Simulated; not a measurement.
**Molecular dynamics, with input and output: Mg₉O₈ (part 1 of 2)**

- system: Mg₉O₈ (defect cell, 17 atoms in the cell)
- method: DFT PBE, scalar-relativistic, plane waves, PAW, PAW set soft_1, no spin polarisation

The structure derives from an entry of the Crystallography Open Database. It belongs to a series of runs on one base structure; here: dynamics from the last frame of the run before. Figures and captions count atoms from 1; the log counts them from 0 in places.

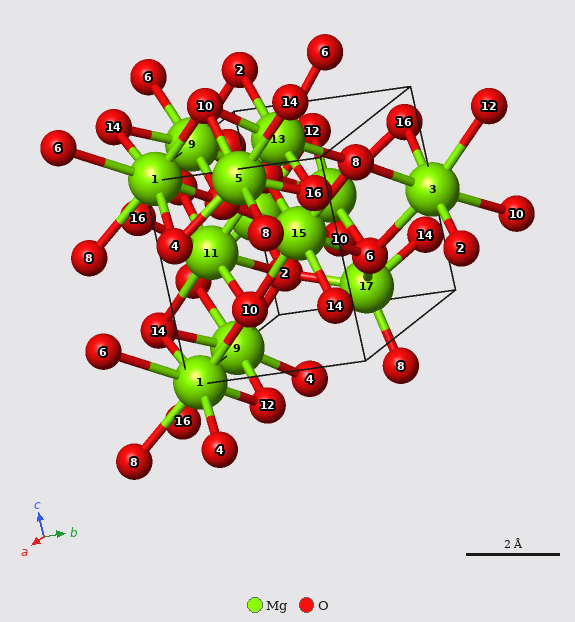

Fig. 1: The structure as given in the input (ball-and-stick view of the cell of the calculation, seen slightly off an axis; bonded neighbours outside the cell are drawn too; atoms are numbered from 1 in the order of the input). An atom can appear more than once, as a periodic image.

## Input file
```yaml
crystal:
  lattice:
    - [0.0, 4.355, 4.355]
    - [4.355, 0.0, 4.355]
    - [4.355, 4.355, 0.0]
  atoms:
    - { symbol: Mg, position: [-0.04316076, 0.04147903, -0.003218] }
    - { symbol: O, position: [0.24968145, 0.22759721, 0.26319677] }
    - { symbol: Mg, position: [0.02058721, 0.00752835, 0.50050455] }
    - { symbol: O, position: [0.26614811, 0.24580084, 0.74873234] }
    - { symbol: Mg, position: [-0.03529862, 0.50812131, -0.05348835] }
    - { symbol: O, position: [0.23247282, 0.70664396, 0.28532616] }
    - { symbol: Mg, position: [0.02678241, 0.4375298, 0.54398053] }
    - { symbol: O, position: [0.26901441, 0.76367211, 0.75043328] }
    - { symbol: Mg, position: [0.4805162, 0.01022058, 0.00491619] }
    - { symbol: O, position: [0.7302962, 0.27117745, 0.24793083] }
    - { symbol: Mg, position: [0.52995713, 0.01045024, 0.48921936] }
    - { symbol: O, position: [0.72170935, 0.24648927, 0.77641065] }
    - { symbol: Mg, position: [0.53591645, 0.5211699, -0.01122884] }
    - { symbol: O, position: [0.73749272, 0.74895952, 0.21094044] }
    - { symbol: Mg, position: [0.50479394, 0.50442329, 0.51541457] }
    - { symbol: O, position: [0.73560397, 0.76950704, 0.76109105] }
    - { symbol: Mg, position: [0.13076074, 0.59286732, 0.11426262] }
basis:
  ecutwfc: 420.0
kpoints:
  mp_grid: { grid: [2, 2, 2] }
hamiltonian:
  xc: pbe
  pseudopotentials: { kind: paw, paw: { folder: soft_1 } }
scf:
  occupations: { method: fermi_dirac, width: 0.02 }
  lower_state_search: "off"
md:
  timestep: 1
  n_steps: 300
  ensemble: nvt_langevin
  temperature: 1680.0
  initial_velocities: maxwell_boltzmann
  seed: 121500
  friction: 0.02
```

Launched with:
```bash
dft run input.yaml --threads 1 --pin off --max-ram 3072MiB --backend cpu --events-out ev --progress --plain --runs-dir out
```

## Log
```
Warning: md: disabling space-group detection — thermal motion breaks the input geometry's symmetry, so no spatial operation reduces the k-mesh or symmetrises the density; time reversal is kept, so that k and −k are solved as one point where they differ and the mesh holds both, and exact exchange and, on two spinor components, a DFT+U term hold to it where the run has them: on two components no moment then forms, and a state that bears one, which a typed moment (crystal.atoms[].spin; refused beside efield: under a hybrid functional) reaches, can lie lower, under hf by electronvolts; crystal.symmetry.detect: false (a key that needs symmetry detection or time reversal refuses this as the deck is read) with time_reversal: false beside it drops time reversal too
Engine: dft, aarch64-unknown-linux-gnu
Pseudopotentials: kind: paw
Pseudopotential: Mg, paw, valence charge 10, recommended cutoff 420 eV (normal), [file]
Pseudopotential: O, paw, valence charge 6, recommended cutoff 420 eV (normal), [file]
Functional definition: PBE
  parameter kappa = 0.804
  parameter beta = 0.06672455060314922
  exchange = pbe_x(kappa = kappa, mu = beta*pi^2/3)
  correlation = pbe_c(beta = beta)
Crystal: 17 atoms, lattice volume = 165.194 Å³
Basis set: ecut = 420 eV, 3215 PW (Γ), exchange–correlation on 90×90×90 points (8 copies of the dense FFT grid, shifted against one another)
Bands: 86, of which v1, the nominal top of the filled ones, is band 69 counted from 1 (68 counted from 0)
Symmetry: 1 space group operations
k-points: 8
Non-local potential: Mg, projectors of the file, l = 0: 3, l = 1: 2, l = 2: 1
Non-local potential: O, projectors of the file, l = 0: 2, l = 1: 2, l = 2: 1
PAW form: soft (Blöchl's): semilocal exchange-correlation on the pseudo side does not see the compensation charge
PAW one-centre angular grid: Mg, 110 points (default); XC on 64 Gauss nodes
PAW one-centre angular grid: O, 110 points (default); XC on 64 Gauss nodes
Initial density: superposition of atomic densities (chi_scale 0.1, normalization cell, long waves kept (reshape's long-wave potential 0.08 eV rms))
Initial wavefunctions: pseudopotential atomic-orbital guess
Functional: x = pbe(κ = 0.804, μ = 0.2195149727645171), c = pbe(β = 0.06672455060314922)
SCF iter   1: F=—  HF=-21864.649718 eV  |F-HF|=—  |Δ(HF+E_count)|=         —  Δρ=7.03e-2  dr2=6.24e0  ethr=3.10e-3  ⟨swp⟩=6.2  Hψ=2830  notcnv=0  defer=14
preconditioner: auto → Resta (q_TF=auto, 2.648 Å⁻¹)  ε∞=3.6  [insulator: Δε(μ)=0.059 eV  Ē_g=14.424 eV  σ=0.020 eV  W_gap=0.63  n_scr=58 (ndim 8)  ℏωp=23.5 eV  f_vac=0.000  D(μ)=3.80/eV (n_scr^D=26)  ε∞_Penn≈3.6]
SCF iter   2: F=—  HF=-21863.649272 eV  |F-HF|=—  |Δ(HF+E_count)|=    1.00e0  Δρ=3.36e-2  dr2=1.60e0  ethr=3.10e-3  ⟨swp⟩=3.0  Hψ=1403  notcnv=0  defer=75
SCF iter   3: F=—  HF=-21863.711332 eV  |F-HF|=—  |Δ(HF+E_count)|=   6.21e-2  Δρ=7.30e-3  dr2=7.99e-2  ethr=1.16e-3  ⟨swp⟩=4.1  Hψ=1163  notcnv=0  defer=75
SCF iter   4: F=—  HF=-21863.727964 eV  |F-HF|=—  |Δ(HF+E_count)|=   1.66e-2  Δρ=1.19e-3  dr2=1.77e-3  ethr=5.79e-5  ⟨swp⟩=2.4  Hψ=1030  notcnv=0  defer=75
SCF iter   5: F=—  HF=-21863.729073 eV  |F-HF|=—  |Δ(HF+E_count)|=   1.11e-3  Δρ=1.94e-4  dr2=3.76e-5  ethr=1.28e-6  ⟨swp⟩=2.0  Hψ=962  notcnv=0  defer=75
SCF iter   6: F=—  HF=-21863.729111 eV  |F-HF|=—  |Δ(HF+E_count)|=   3.80e-5  Δρ=4.92e-5  dr2=2.21e-6  ethr=2.72e-8  ⟨swp⟩=2.0  Hψ=1110  notcnv=0  defer=75
SCF iter   7: F=—  HF=-21863.729210 eV  |F-HF|=—  |Δ(HF+E_count)|=   9.84e-5  Δρ=1.10e-5  dr2=2.10e-7  ethr=1.60e-9  ⟨swp⟩=2.0  Hψ=1188  notcnv=0  defer=75
SCF iter   8: F=-21863.729210 eV  HF=-21863.729210 eV  |F-HF|=3.71e-9  |Δ(HF+E_count)|=   8.79e-8  Δρ=2.03e-6  dr2=9.40e-9  ethr=1.23e-11  ⟨swp⟩=3.0  Hψ=2694  notcnv=0
SCF 1 converged in 8 iterations: F = -21863.729210 eV  dr2 = 9.40e-9
  greatest PAW one-centre occupation: 1.001 electrons in one spin orbital (limit 2), on the Mg atom at site 16 (counted from 0), in its partial waves of l = 1
md step     0: t =     0.00 fs  T =  1581.2 K  F+E_penalty+E_count = -21863.72920982 eV  E_kin = 3.474509 eV  (8 SCF iters)
Initial density: handed on by an earlier stage of this run
Initial wavefunctions: those handed on with the density
iter 1 solved again at ethr=8.51e-6 eV; its pass at ethr=3.10e-3 eV (dr2=1.17e-2 eV) is discarded
SCF iter   1: F=—  HF=-21863.734238 eV  |F-HF|=—  |Δ(HF+E_count)|=         —  Δρ=2.78e-3  dr2=1.23e-2  ethr=8.51e-6  ⟨swp⟩=3.1  Hψ=3378  notcnv=0
preconditioner: auto → Resta (q_TF=auto, 2.648 Å⁻¹)  ε∞=3.6  [insulator: Δε(μ)=0.100 eV  Ē_g=14.640 eV  σ=0.020 eV  W_gap=0.85  n_scr=58 (ndim 8)  ℏωp=23.5 eV  f_vac=0.000  D(μ)=1.90/eV (n_scr^D=8)  ε∞_Penn≈3.6]
SCF iter   2: F=—  HF=-21863.732322 eV  |F-HF|=—  |Δ(HF+E_count)|=   1.92e-3  Δρ=1.36e-3  dr2=3.01e-3  ethr=8.51e-6  ⟨swp⟩=2.0  Hψ=839  notcnv=0
SCF iter   3: F=—  HF=-21863.731747 eV  |F-HF|=—  |Δ(HF+E_count)|=   5.76e-4  Δρ=2.04e-4  dr2=1.11e-4  ethr=2.18e-6  ⟨swp⟩=2.0  Hψ=1264  notcnv=0
SCF iter   4: F=—  HF=-21863.731725 eV  |F-HF|=—  |Δ(HF+E_count)|=   2.20e-5  Δρ=5.44e-5  dr2=3.67e-6  ethr=8.07e-8  ⟨swp⟩=2.0  Hψ=1164  notcnv=0
SCF iter   5: F=—  HF=-21863.731830 eV  |F-HF|=—  |Δ(HF+E_count)|=   1.05e-4  Δρ=8.57e-6  dr2=1.29e-7  ethr=2.66e-9  ⟨swp⟩=2.0  Hψ=1005  notcnv=0
SCF iter   6: F=-21863.731830 eV  HF=-21863.731830 eV  |F-HF|=1.54e-9  |Δ(HF+E_count)|=   1.58e-9  Δρ=2.13e-6  dr2=5.98e-9  ethr=1.23e-11  ⟨swp⟩=4.8  Hψ=2388  notcnv=0
SCF 2 converged in 6 iterations: F = -21863.731830 eV  dr2 = 5.98e-9
md step     1: t =     1.00 fs  T =  1535.7 K  F+E_penalty+E_count = -21863.73182954 eV  E_kin = 3.374550 eV  (6 SCF iters)
[... from here on the SCF iterations and repeated set-up lines of each step are left out, up to the last step ...]
SCF 3 converged in 6 iterations: F = -21863.721379 eV  dr2 = 5.50e-9
md step     2: t =     2.00 fs  T =  1451.2 K  F+E_penalty+E_count = -21863.72137850 eV  E_kin = 3.188832 eV  (6 SCF iters)
md step     3: t =     3.00 fs  T =  1426.9 K  F+E_penalty+E_count = -21863.68977264 eV  E_kin = 3.135607 eV  (6 SCF iters)
md step     4: t =     4.00 fs  T =  1399.6 K  F+E_penalty+E_count = -21863.63124001 eV  E_kin = 3.075504 eV  (6 SCF iters)
md step     5: t =     5.00 fs  T =  1241.6 K  F+E_penalty+E_count = -21863.55545247 eV  E_kin = 2.728244 eV  (5 SCF iters)
md step     6: t =     6.00 fs  T =  1097.7 K  F+E_penalty+E_count = -21863.47886741 eV  E_kin = 2.412130 eV  (5 SCF iters)
md step     7: t =     7.00 fs  T =  1046.8 K  F+E_penalty+E_count = -21863.40534672 eV  E_kin = 2.300340 eV  (5 SCF iters)
md step     8: t =     8.00 fs  T =  1028.6 K  F+E_penalty+E_count = -21863.32991175 eV  E_kin = 2.260170 eV  (5 SCF iters)
md step     9: t =     9.00 fs  T =   969.8 K  F+E_penalty+E_count = -21863.25451506 eV  E_kin = 2.130957 eV  (5 SCF iters)
md step    10: t =    10.00 fs  T =  1009.5 K  F+E_penalty+E_count = -21863.18840665 eV  E_kin = 2.218314 eV  (6 SCF iters)
md step    11: t =    11.00 fs  T =   946.4 K  F+E_penalty+E_count = -21863.12960248 eV  E_kin = 2.079545 eV  (5 SCF iters)
md step    12: t =    12.00 fs  T =   861.1 K  F+E_penalty+E_count = -21863.07136429 eV  E_kin = 1.892178 eV  (7 SCF iters)
md step    13: t =    13.00 fs  T =   962.1 K  F+E_penalty+E_count = -21863.01913200 eV  E_kin = 2.114071 eV  (6 SCF iters)
md step    14: t =    14.00 fs  T =   770.5 K  F+E_penalty+E_count = -21862.97859948 eV  E_kin = 1.693197 eV  (6 SCF iters)
md step    15: t =    15.00 fs  T =   819.7 K  F+E_penalty+E_count = -21862.95145608 eV  E_kin = 1.801277 eV  (7 SCF iters)
md step    16: t =    16.00 fs  T =   831.3 K  F+E_penalty+E_count = -21862.93244734 eV  E_kin = 1.826660 eV  (6 SCF iters)
md step    17: t =    17.00 fs  T =   811.2 K  F+E_penalty+E_count = -21862.91882901 eV  E_kin = 1.782511 eV  (6 SCF iters)
md step    18: t =    18.00 fs  T =   798.1 K  F+E_penalty+E_count = -21862.90971646 eV  E_kin = 1.753767 eV  (7 SCF iters)
md step    19: t =    19.00 fs  T =   833.1 K  F+E_penalty+E_count = -21862.89972580 eV  E_kin = 1.830755 eV  (7 SCF iters)
md step    20: t =    20.00 fs  T =  1001.8 K  F+E_penalty+E_count = -21862.88619532 eV  E_kin = 2.201270 eV  (6 SCF iters)
md step    21: t =    21.00 fs  T =  1155.5 K  F+E_penalty+E_count = -21862.87226494 eV  E_kin = 2.539022 eV  (5 SCF iters)
md step    22: t =    22.00 fs  T =  1130.7 K  F+E_penalty+E_count = -21862.85397585 eV  E_kin = 2.484594 eV  (5 SCF iters)
md step    23: t =    23.00 fs  T =   984.0 K  F+E_penalty+E_count = -21862.82483252 eV  E_kin = 2.162179 eV  (5 SCF iters)
md step    24: t =    24.00 fs  T =   993.7 K  F+E_penalty+E_count = -21862.80056905 eV  E_kin = 2.183622 eV  (5 SCF iters)
md step    25: t =    25.00 fs  T =   996.9 K  F+E_penalty+E_count = -21862.78633582 eV  E_kin = 2.190528 eV  (5 SCF iters)
md step    26: t =    26.00 fs  T =  1046.2 K  F+E_penalty+E_count = -21862.77221128 eV  E_kin = 2.298929 eV  (5 SCF iters)
md step    27: t =    27.00 fs  T =  1163.6 K  F+E_penalty+E_count = -21862.76588012 eV  E_kin = 2.556911 eV  (5 SCF iters)
md step    28: t =    28.00 fs  T =  1132.1 K  F+E_penalty+E_count = -21862.77735303 eV  E_kin = 2.487797 eV  (5 SCF iters)
md step    29: t =    29.00 fs  T =  1120.7 K  F+E_penalty+E_count = -21862.79090943 eV  E_kin = 2.462573 eV  (5 SCF iters)
md step    30: t =    30.00 fs  T =  1207.3 K  F+E_penalty+E_count = -21862.79656977 eV  E_kin = 2.652977 eV  (9 SCF iters)
md step    31: t =    31.00 fs  T =  1255.8 K  F+E_penalty+E_count = -21862.79727421 eV  E_kin = 2.759566 eV  (7 SCF iters)
md step    32: t =    32.00 fs  T =  1119.5 K  F+E_penalty+E_count = -21862.80042931 eV  E_kin = 2.460084 eV  (6 SCF iters)
md step    33: t =    33.00 fs  T =  1109.5 K  F+E_penalty+E_count = -21862.81028657 eV  E_kin = 2.437931 eV  (7 SCF iters)
md step    34: t =    34.00 fs  T =  1101.3 K  F+E_penalty+E_count = -21862.82194726 eV  E_kin = 2.420093 eV  (7 SCF iters)
md step    35: t =    35.00 fs  T =  1145.1 K  F+E_penalty+E_count = -21862.84915266 eV  E_kin = 2.516284 eV  (7 SCF iters)
md step    36: t =    36.00 fs  T =  1111.1 K  F+E_penalty+E_count = -21862.88331766 eV  E_kin = 2.441593 eV  (6 SCF iters)
md step    37: t =    37.00 fs  T =  1018.3 K  F+E_penalty+E_count = -21862.91826251 eV  E_kin = 2.237586 eV  (6 SCF iters)
md step    38: t =    38.00 fs  T =  1222.4 K  F+E_penalty+E_count = -21862.95209652 eV  E_kin = 2.686150 eV  (6 SCF iters)
md step    39: t =    39.00 fs  T =  1274.9 K  F+E_penalty+E_count = -21862.98421676 eV  E_kin = 2.801508 eV  (6 SCF iters)
md step    40: t =    40.00 fs  T =  1308.4 K  F+E_penalty+E_count = -21863.01650724 eV  E_kin = 2.875161 eV  (6 SCF iters)
md step    41: t =    41.00 fs  T =  1282.6 K  F+E_penalty+E_count = -21863.03180179 eV  E_kin = 2.818501 eV  (5 SCF iters)
md step    42: t =    42.00 fs  T =  1198.6 K  F+E_penalty+E_count = -21863.02051972 eV  E_kin = 2.633732 eV  (5 SCF iters)
md step    43: t =    43.00 fs  T =  1191.0 K  F+E_penalty+E_count = -21862.99595756 eV  E_kin = 2.617091 eV  (7 SCF iters)
md step    44: t =    44.00 fs  T =  1156.5 K  F+E_penalty+E_count = -21862.97574611 eV  E_kin = 2.541244 eV  (7 SCF iters)
md step    45: t =    45.00 fs  T =  1089.5 K  F+E_penalty+E_count = -21862.96208696 eV  E_kin = 2.394143 eV  (6 SCF iters)
md step    46: t =    46.00 fs  T =  1029.9 K  F+E_penalty+E_count = -21862.96380970 eV  E_kin = 2.263139 eV  (6 SCF iters)
md step    47: t =    47.00 fs  T =  1104.1 K  F+E_penalty+E_count = -21862.97971843 eV  E_kin = 2.426090 eV  (7 SCF iters)
md step    48: t =    48.00 fs  T =  1039.2 K  F+E_penalty+E_count = -21862.99825424 eV  E_kin = 2.283559 eV  (6 SCF iters)
md step    49: t =    49.00 fs  T =  1103.4 K  F+E_penalty+E_count = -21863.01478886 eV  E_kin = 2.424624 eV  (6 SCF iters)
md step    50: t =    50.00 fs  T =  1171.2 K  F+E_penalty+E_count = -21863.02006505 eV  E_kin = 2.573643 eV  (7 SCF iters)
md step    51: t =    51.00 fs  T =  1191.2 K  F+E_penalty+E_count = -21863.01842784 eV  E_kin = 2.617595 eV  (5 SCF iters)
md step    52: t =    52.00 fs  T =  1200.2 K  F+E_penalty+E_count = -21863.01535688 eV  E_kin = 2.637309 eV  (7 SCF iters)
md step    53: t =    53.00 fs  T =  1113.1 K  F+E_penalty+E_count = -21863.01074076 eV  E_kin = 2.445972 eV  (7 SCF iters)
md step    54: t =    54.00 fs  T =   961.2 K  F+E_penalty+E_count = -21863.00883641 eV  E_kin = 2.112191 eV  (7 SCF iters)
md step    55: t =    55.00 fs  T =  1105.4 K  F+E_penalty+E_count = -21863.00737718 eV  E_kin = 2.429047 eV  (7 SCF iters)
md step    56: t =    56.00 fs  T =  1160.5 K  F+E_penalty+E_count = -21863.01373541 eV  E_kin = 2.550048 eV  (7 SCF iters)
md step    57: t =    57.00 fs  T =  1091.1 K  F+E_penalty+E_count = -21863.03300682 eV  E_kin = 2.397586 eV  (7 SCF iters)
md step    58: t =    58.00 fs  T =  1115.5 K  F+E_penalty+E_count = -21863.04772942 eV  E_kin = 2.451149 eV  (6 SCF iters)
md step    59: t =    59.00 fs  T =  1041.6 K  F+E_penalty+E_count = -21863.05544047 eV  E_kin = 2.288733 eV  (6 SCF iters)
md step    60: t =    60.00 fs  T =  1164.7 K  F+E_penalty+E_count = -21863.07664406 eV  E_kin = 2.559316 eV  (6 SCF iters)
md step    61: t =    61.00 fs  T =  1143.8 K  F+E_penalty+E_count = -21863.09666042 eV  E_kin = 2.513451 eV  (5 SCF iters)
md step    62: t =    62.00 fs  T =  1122.2 K  F+E_penalty+E_count = -21863.10707315 eV  E_kin = 2.465909 eV  (5 SCF iters)
md step    63: t =    63.00 fs  T =  1156.7 K  F+E_penalty+E_count = -21863.12658661 eV  E_kin = 2.541769 eV  (5 SCF iters)
md step    64: t =    64.00 fs  T =  1111.6 K  F+E_penalty+E_count = -21863.14922533 eV  E_kin = 2.442650 eV  (5 SCF iters)
md step    65: t =    65.00 fs  T =  1207.1 K  F+E_penalty+E_count = -21863.16321133 eV  E_kin = 2.652600 eV  (5 SCF iters)
md step    66: t =    66.00 fs  T =  1172.3 K  F+E_penalty+E_count = -21863.16930458 eV  E_kin = 2.576053 eV  (5 SCF iters)
md step    67: t =    67.00 fs  T =  1204.4 K  F+E_penalty+E_count = -21863.17533003 eV  E_kin = 2.646609 eV  (5 SCF iters)
md step    68: t =    68.00 fs  T =  1145.5 K  F+E_penalty+E_count = -21863.18951911 eV  E_kin = 2.517253 eV  (5 SCF iters)
md step    69: t =    69.00 fs  T =  1213.3 K  F+E_penalty+E_count = -21863.21110231 eV  E_kin = 2.666098 eV  (5 SCF iters)
md step    70: t =    70.00 fs  T =  1217.5 K  F+E_penalty+E_count = -21863.22877772 eV  E_kin = 2.675319 eV  (6 SCF iters)
md step    71: t =    71.00 fs  T =  1181.7 K  F+E_penalty+E_count = -21863.24789550 eV  E_kin = 2.596680 eV  (5 SCF iters)
md step    72: t =    72.00 fs  T =  1273.8 K  F+E_penalty+E_count = -21863.26605043 eV  E_kin = 2.799057 eV  (5 SCF iters)
md step    73: t =    73.00 fs  T =  1328.7 K  F+E_penalty+E_count = -21863.27153435 eV  E_kin = 2.919700 eV  (5 SCF iters)
md step    74: t =    74.00 fs  T =  1381.6 K  F+E_penalty+E_count = -21863.25635788 eV  E_kin = 3.035877 eV  (5 SCF iters)
md step    75: t =    75.00 fs  T =  1366.5 K  F+E_penalty+E_count = -21863.22398387 eV  E_kin = 3.002763 eV  (5 SCF iters)
md step    76: t =    76.00 fs  T =  1344.0 K  F+E_penalty+E_count = -21863.17422661 eV  E_kin = 2.953253 eV  (5 SCF iters)
md step    77: t =    77.00 fs  T =  1236.0 K  F+E_penalty+E_count = -21863.10440198 eV  E_kin = 2.716111 eV  (5 SCF iters)
md step    78: t =    78.00 fs  T =  1254.2 K  F+E_penalty+E_count = -21863.00998830 eV  E_kin = 2.756075 eV  (5 SCF iters)
md step    79: t =    79.00 fs  T =  1198.1 K  F+E_penalty+E_count = -21862.89134903 eV  E_kin = 2.632718 eV  (5 SCF iters)
md step    80: t =    80.00 fs  T =  1130.6 K  F+E_penalty+E_count = -21862.76934307 eV  E_kin = 2.484299 eV  (6 SCF iters)
md step    81: t =    81.00 fs  T =  1147.8 K  F+E_penalty+E_count = -21862.65499098 eV  E_kin = 2.522103 eV  (5 SCF iters)
md step    82: t =    82.00 fs  T =   967.7 K  F+E_penalty+E_count = -21862.55763134 eV  E_kin = 2.126399 eV  (5 SCF iters)
md step    83: t =    83.00 fs  T =   937.9 K  F+E_penalty+E_count = -21862.48327852 eV  E_kin = 2.060900 eV  (5 SCF iters)
md step    84: t =    84.00 fs  T =   994.4 K  F+E_penalty+E_count = -21862.43852226 eV  E_kin = 2.185169 eV  (5 SCF iters)
md step    85: t =    85.00 fs  T =   989.2 K  F+E_penalty+E_count = -21862.42142986 eV  E_kin = 2.173651 eV  (5 SCF iters)
```

The PBE dynamics run behind this (17 atoms in its input) took 23 min of wall time on one thread of Arm Neoverse V1, with a peak memory of 0.51 GiB. The host was shared, so the time is rough. The program was a development build.
